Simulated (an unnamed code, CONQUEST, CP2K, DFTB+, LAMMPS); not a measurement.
# DFTB+ on K+ triflate in ethylene carbonate and vinylene carbonate and ethyl methyl carbonate at 300 K (117 atoms): settings against a plane-wave reference

Aim: run K+ triflate in ethylene carbonate and vinylene carbonate and ethyl methyl carbonate at 300 K (117 atoms) in DFTB+ and see how near its forces come to a plane-wave reference.

Main program and level: DFTB+ 25.1; the method is named at each step.

## Step 1: The starting structure

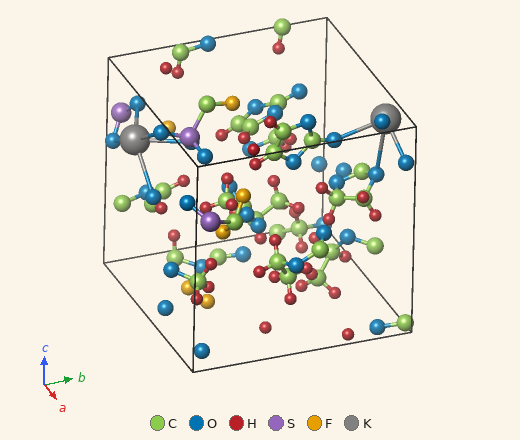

Start, viewed slightly off an axis; carbon green, oxygen blue, hydrogen red, sulfur purple, fluorine orange, potassium grey. Bonds to atoms that aren't drawn are left out. Some periodic images of atoms are drawn too.

The cell holds 117 atoms: 32 C, 33 O, 42 H, 2 S, 6 F and 2 K. Cell: a = 11.378 Å, b = 11.378 Å, c = 11.378 Å, α = 90.0°, β = 90.0°, γ = 90.0°. 3 ethylene carbonate, 3 vinylene carbonate, 3 ethyl methyl carbonate, 2 K+, 2 triflate placed at random, at 1.36 g/cm³; overlaps pushed apart, then 10 ps at 550 K with Joung-Cheatham ions (J. Phys. Chem. B 112, 9020 (2008)); MMFF94 bonds, angles, torsions, charges and radii (Halgren, J. Comput. Chem. 17, 490 (1996)) in harmonic and 12-6 forms; charges of ions scaled by 0.8. Snapshot after 30 ps at 300 K and fixed volume.

The yardstick, on the same geometry:

```
method                                           : Kohn-Sham DFT, PBE, PAW, plane waves (unnamed code); cutoff 420 eV, Γ point, fermi-dirac smearing of 0.05 eV; PAW set soft_2
r.m.s. force component                           : 1.235 eV/Å
longest force                                    : 6.466 eV/Å
pressure                                         : 2.536 GPa
gap (highest filled to lowest empty level) : 3.824 eV
SCF cycles                                       : 11
time                                             : 31 s on 4 threads of Intel Xeon Platinum 8259CL at 2.50GHz (Skylake/Cascade Lake), shared host
CPU time                                         : 73 s
```

## Step 2: GFN2-xTB

Method: GFN2-xTB tight binding, diagonalisation.

File dftb_in.hsd:

```
Geometry = GenFormat {
  <<< geo.gen
}
Driver = {}
Hamiltonian = xTB {
  Method = "GFN2-xTB"
  SccTolerance = 1e-06
  MaxSccIterations = 300
  Mixer = Broyden { MixingParameter = 0.2 }
  Filling = Fermi { Temperature [K] = 580 }
  KPointsAndWeights = { 0.0 0.0 0.0 1.0 }
}
Analysis {
  PrintForces = Yes
  MullikenAnalysis = Yes
}
ParserOptions { ParserVersion = 14 }
```

File geo.gen:

```
117 F
C O H S F K
1 1 0.34798 0.65216 0.36000
2 1 0.37363 0.53522 0.30616
3 2 0.48269 0.50279 0.34222
4 1 0.47664 0.43428 0.44310
5 2 0.38753 0.40620 0.49787
6 2 0.58998 0.40223 0.47102
7 1 0.58824 0.31008 0.55573
8 3 0.42794 0.70866 0.35764
9 3 0.32377 0.63640 0.44785
10 3 0.28389 0.69757 0.30544
11 3 0.37931 0.55828 0.21405
12 3 0.30461 0.47130 0.31754
13 3 0.55091 0.23101 0.51732
14 3 0.53192 0.33495 0.62829
15 3 0.68037 0.29553 0.58824
16 1 0.83354 0.49720 0.28129
17 1 0.87640 0.43016 0.38762
18 2 0.98638 0.46844 0.42226
19 1 0.98404 0.57801 0.47584
20 2 0.89495 0.63151 0.49961
21 2 0.09798 0.61976 0.48700
22 1 0.10340 0.73838 0.52212
23 3 0.90431 0.48073 0.21322
24 3 0.81868 0.58719 0.29515
25 3 0.75026 0.47114 0.24021
26 3 0.88781 0.34198 0.36276
27 3 0.81586 0.44145 0.45910
28 3 0.07318 0.79214 0.45188
29 3 0.18770 0.76645 0.55448
30 3 0.04396 0.74701 0.60155
31 1 0.54590 0.75496 0.07109
32 1 0.47729 0.84446 0.14375
33 2 0.54443 0.88871 0.24422
34 1 0.61125 0.98760 0.21625
35 2 0.63387 0.02120 0.11445
36 2 0.66228 0.03218 0.31346
37 1 0.74401 0.12199 0.28171
38 3 0.60368 0.70207 0.13101
39 3 0.60597 0.80993 0.01914
40 3 0.49251 0.70364 0.01427
41 3 0.39780 0.79995 0.17754
42 3 0.44791 0.92007 0.09107
43 3 0.75562 0.17432 0.36329
44 3 0.70369 0.18716 0.22155
45 3 0.82358 0.08457 0.24655
46 2 0.90965 0.07682 0.04144
47 1 0.96730 0.98390 0.03204
48 2 0.08321 0.97293 0.04239
49 1 0.10594 0.85030 0.06081
50 1 0.00503 0.79325 0.99710
51 2 0.91226 0.87975 0.00213
52 3 0.12110 0.82329 0.15368
53 3 0.19100 0.82797 0.01760
54 3 0.02261 0.77111 0.90716
55 3 0.99094 0.71236 0.04127
56 2 0.17126 0.56782 0.02348
[... 61 atom lines left out ...]
0.0 0.0 0.0
11.37843 0.00000 0.00000
0.00000 11.37843 0.00000
0.00000 0.00000 11.37843
```

The run is started by

```console
OMP_NUM_THREADS=1 dftb+ > output.txt
```

Log:

```text
Reading input file 'dftb_in.hsd'
Parser version: 14
--------------------------------------------------------------------------------
Processed input in HSD format written to 'dftb_pin.hsd'
Starting initialization...
--------------------------------------------------------------------------------
WARNING!
-> Dipole printed for extended system : value printed is not well defined
Mode:                        Static calculation
Self consistent charges:     Yes
SCC-tolerance:                 0.100000E-05
Max. scc iterations:                    300
Shell resolved Hubbard:      Yes
Spin polarisation:           No
Nr. of up electrons:           212.000000
Nr. of down electrons:         212.000000
Periodic boundaries:         Yes
Electronic solver:           Relatively robust
Mixer:                       Broyden mixer
Mixing parameter:                  0.200000
Nr. of chrg. vec. in memory:            300
Max. SCC-cycles:                        300
tblite library version:      0.3.0
-> parametrization:          GFN2-xTB
-> repulsion:                Yes
-> dispersion:               Yes
-> halogen bonding:          No
-> electrostatics:           Yes
   -> isotropic:             Yes
   -> anisotropic:           Yes
   -> third-order:           Yes
Electronic temperature:              0.183675E-02 H      0.499806E-01 eV
Initial charges:             Set automatically (system chrg:   0.000E+00)
Included shells:             C:  s, p
                             O:  s, p
                             H:  s
                             S:  s, p, d
                             F:  s, p
                             K:  s, p
K-points and weights:           1:  0.000000  0.000000  0.000000     1.000000
K-points in absolute space:     1:  0.000000  0.000000  0.000000
Extra options:
                             Mulliken analysis
                             Force calculation
Force type                   original
--------------------------------------------------------------------------------
***  Geometry step: 0
 iSCC Total electronic   Diff electronic      SCC error
    1   -0.25799467E+03    0.00000000E+00    0.19177445E+01
    2   -0.26072507E+03   -0.25799467E+03    0.18404358E+01
    3   -0.26141983E+03   -0.27304020E+01    0.20161447E+01
    4   -0.26148835E+03   -0.69475881E+00    0.15783156E+01
    5   -0.26151833E+03   -0.68520208E-01    0.89333053E+00
    6   -0.26153286E+03   -0.29986281E-01    0.35862120E+00
    7   -0.26152949E+03   -0.14532360E-01    0.25967698E+00
    8   -0.26153713E+03    0.33737647E-02    0.20953492E+00
    9   -0.26154852E+03   -0.76415144E-02    0.66515920E-01
   10   -0.26155048E+03   -0.11383343E-01    0.42378417E-01
   11   -0.26155089E+03   -0.19635118E-02    0.33021523E-01
   12   -0.26155001E+03   -0.40613013E-03    0.10329549E-01
   13   -0.26154989E+03    0.87401780E-03    0.73968484E-02
   14   -0.26154958E+03    0.11664218E-03    0.53902154E-02
   15   -0.26154948E+03    0.31941803E-03    0.37671580E-02
   16   -0.26154950E+03    0.98185431E-04    0.25286241E-02
   17   -0.26154956E+03   -0.25558011E-04    0.16892267E-02
   18   -0.26154959E+03   -0.61611636E-04    0.10340936E-02
   19   -0.26154960E+03   -0.21263500E-04    0.49715227E-03
>> Charges saved for restart in charges.bin
   20   -0.26154960E+03   -0.19087129E-04    0.25117580E-03
   21   -0.26154959E+03    0.61376941E-05    0.22219641E-03
   22   -0.26154958E+03    0.98119170E-05    0.70553486E-04
   23   -0.26154958E+03    0.49250638E-05    0.40067077E-04
   24   -0.26154958E+03    0.12617528E-05    0.28154576E-04
   25   -0.26154958E+03    0.52133561E-06    0.14026443E-04
   26   -0.26154958E+03   -0.26576259E-06    0.66830728E-05
   27   -0.26154958E+03   -0.22574676E-06    0.22056785E-05
>> Charges saved for restart in charges.bin
   28   -0.26154958E+03   -0.23488172E-06    0.89851729E-06
Total Energy:                     -259.9219341247 H        -7072.8357 eV
Extrapolated to 0K:               -259.9219341247 H        -7072.8357 eV
Total Mermin free energy:         -259.9219341247 H        -7072.8357 eV
Force related energy:             -259.9219341247 H        -7072.8357 eV
Volume:                              0.994131E+04 au^3   0.147315E+04 A^3
Pressure:                           -0.483691E-04 au    -0.142307E+10 Pa
```

detailed.out:

```text
Fermi distribution function
Calculation with static geometry
********************************************************************************
 iSCC Total electronic   Diff electronic      SCC error
   28   -0.26154958E+03   -0.23488172E-06    0.89851729E-06
********************************************************************************
 Total charge:    -0.00000000
 Atomic gross charges (e)
 Atom           Charge
    1      -0.13017777
    2       0.07829907
    3      -0.23764683
    4       0.46200715
    5      -0.44585414
    6      -0.27086590
    7       0.00720967
    8       0.07034785
    9       0.05684839
   10       0.05898608
   11       0.06982274
   12       0.04867818
[...]
113      -0.18944459
  114      -0.21163669
  115      -0.19334017
  116       0.74239225
  117       0.71375770
Fermi level:                        -0.3500668684 H           -9.5258 eV
Band energy:                      -250.4229538979 H        -6814.3553 eV
TS:                                  0.0000000000 H            0.0000 eV
Band free energy (E-TS):          -250.4229538979 H        -6814.3553 eV
Extrapolated E(0K):               -250.4229538979 H        -6814.3553 eV
Input / Output electrons (q):    424.0000000000    424.0000000000
Energy H0:                        -262.2721767052 H        -7136.7890 eV
Energy SCC:                          0.7225939459 H           19.6628 eV
Total Electronic energy:          -261.5495827594 H        -7117.1263 eV
Repulsive energy:                    1.8236137754 H           49.6231 eV
Total energy:                     -259.9219341247 H        -7072.8357 eV
Extrapolated to 0:                -259.9219341247 H        -7072.8357 eV
Total Mermin free energy:         -259.9219341247 H        -7072.8357 eV
Force related energy:             -259.9219341247 H        -7072.8357 eV
Non-constrained calculation
SCC converged
Total Forces
    1      0.005596536854      0.028183184682     -0.008971331006
    2     -0.019329174616      0.032988553042     -0.037899696152
    3      0.022337942501     -0.057658249643      0.054350504650
    4      0.006572427904      0.005462169291     -0.003615637701
    5      0.044575497295      0.016238441856     -0.035247260292
    6     -0.038680417019      0.002785275249     -0.004973715877
    7      0.022175958465     -0.001928528561      0.011143856924
    8     -0.009103919294     -0.010815944920      0.002986018742
    9     -0.012252741741      0.007200339194      0.021949933143
   10     -0.007652567364     -0.000660916158      0.011473373441
   11      0.005206879104     -0.013004416535     -0.016571777208
[...]
113      0.007341601775     -0.003846735801     -0.013012949733
  114      0.036049677197      0.007634672365      0.028362350284
  115     -0.016361115703     -0.009471765940      0.002743008515
  116      0.005410903494      0.007750871012     -0.004608281007
  117     -0.002287421125      0.009113314570      0.000184412283
Total stress tensor
     -0.000074756530     -0.000001530565     -0.000007529654
     -0.000001530565     -0.000026299932      0.000011895512
     -0.000007529654      0.000011895512     -0.000044050696
Total lattice derivs
      0.034563004799      0.000707642741      0.003481267179
      0.000707642741      0.012159535343     -0.005499782455
      0.003481267179     -0.005499782455      0.020366440539
Maximal derivative component:        0.111757E+00 au
Volume:                              0.994131E+04 au^3
Pressure:                           -0.483691E-04 au    -0.142307E+10 Pa
Warning: dipole moment is not defined absolutely!
Dipole moment:   27.34715595    8.50344323    7.60807484 au
Dipole moment:   69.50954270   21.61359855   19.33779893 Debye
```

Banners, paths, timers and routine set-up lines are dropped from the logs unmarked, and long logs keep their key lines alone; longer cuts are marked.

Compared with the plane-wave run:

```
r.m.s. force component                           : 1.248 eV/Å
r.m.s. difference of force components            : 454.7 meV/Å
longest difference of force vectors              : 1820 meV/Å
force difference over r.m.s. force               : 36.82 %
slope of forces against the reference's          : 0.9433
correlation of force components                  : 0.933
gap (highest filled to lowest empty level) : 3.799 eV
gap difference                                   : -0.0241 eV
pressure                                         : -1.423 GPa
pressure difference                              : -3.959 GPa
```

Length of the force difference by element (eV/Å):

| element | atoms | mean | most |
| --- | --- | --- | --- |
| C | 32 | 0.70 | 1.4 |
| F | 6 | 0.67 | 0.86 |
| H | 42 | 0.20 | 0.49 |
| K | 2 | 0.84 | 1.1 |
| O | 33 | 1.1 | 1.7 |
| S | 2 | 1.7 | 1.8 |

Levels nearest the highest filled one (eV from it): -0.48, -0.47, -0.43, -0.41, -0.38, -0.36, -0.30, -0.24, -0.16, -0.11, -0.09, 0.00, 3.80, 4.50, 4.53, 4.76, 4.82, 4.86, 4.91, 4.95, 4.97, 5.04, 5.06, 5.64.

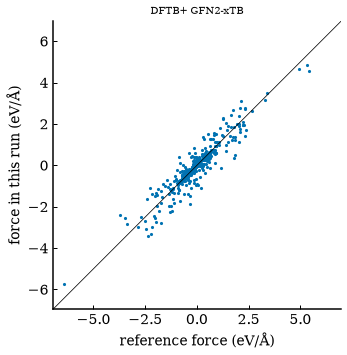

Force components against those of the reference; the line marks equality.

Local excerpt of 11 atoms (numbers count through the whole input) about C57, picked at random; x, y, z are measured from there.

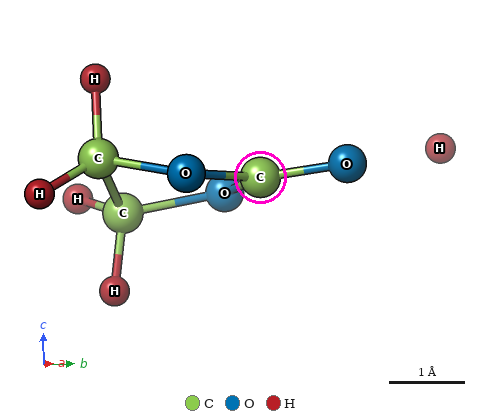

The atoms of the table, within 3.2 Å (arrows a, b, c point along x, y, z); some may hide others; the central atom is ringed.

| atom | x | y | z | distance (Å) | Mulliken charge (e) | Fx | Fy | Fz (eV/Å) |
| --- | --- | --- | --- | --- | --- | --- | --- | --- |
| C57 | 0.00 | 0.00 | 0.00 | 0.00 | 0.49 | 1.92 | 1.15 | 0.75 |
| O56 | 0.42 | 1.12 | 0.16 | 1.21 | -0.42 | -0.07 | -1.10 | -0.35 |
| O58 | -1.25 | -0.27 | -0.18 | 1.30 | -0.25 | -1.38 | 0.07 | -0.15 |
| O61 | 0.74 | -1.15 | 0.07 | 1.37 | -0.28 | 1.22 | 2.11 | 0.17 |
| C59 | -1.32 | -1.66 | -0.43 | 2.16 | 0.06 | -2.68 | -1.14 | -0.38 |
| C60 | -0.13 | -2.19 | 0.30 | 2.22 | 0.07 | -0.69 | -0.49 | 0.28 |
| H64 | -0.43 | -2.16 | 1.38 | 2.60 | 0.06 | 0.66 | -0.89 | -0.35 |
| H62 | -1.25 | -1.81 | -1.48 | 2.65 | 0.05 | 0.47 | -0.11 | -1.13 |
| H65 | 0.30 | -3.09 | -0.16 | 3.10 | 0.12 | -0.39 | 0.07 | 0.73 |
| H63 | -2.34 | -2.09 | -0.21 | 3.14 | 0.10 | 0.94 | 0.48 | 0.50 |
| H55 | -1.63 | 2.77 | 0.36 | 3.23 | 0.10 | -1.11 | -0.84 | 0.57 |

Forces lie 37 % from the reference's.

[end of part 1 of 2]

[Also dropped from logs without a mark: logging warnings of Python, and SIESTA's first energy breakdown and zero terms.]

[Logs are printed without paths, hosts, clocks, repeated set-up lines and the standing remarks that a program may print on its own settings, such as how far it seeks lower states.]

[Hosts, paths, dates, database ids (printed as entryN), source tags and the programs' standing remarks are cut or masked in the printed files.]

[The MMFF94 radii named for the starting cell were scaled by 0.96; in molecules described by MMFF94, hydrogen bound to N, O or S took a small fixed 12-6 site in their place.]
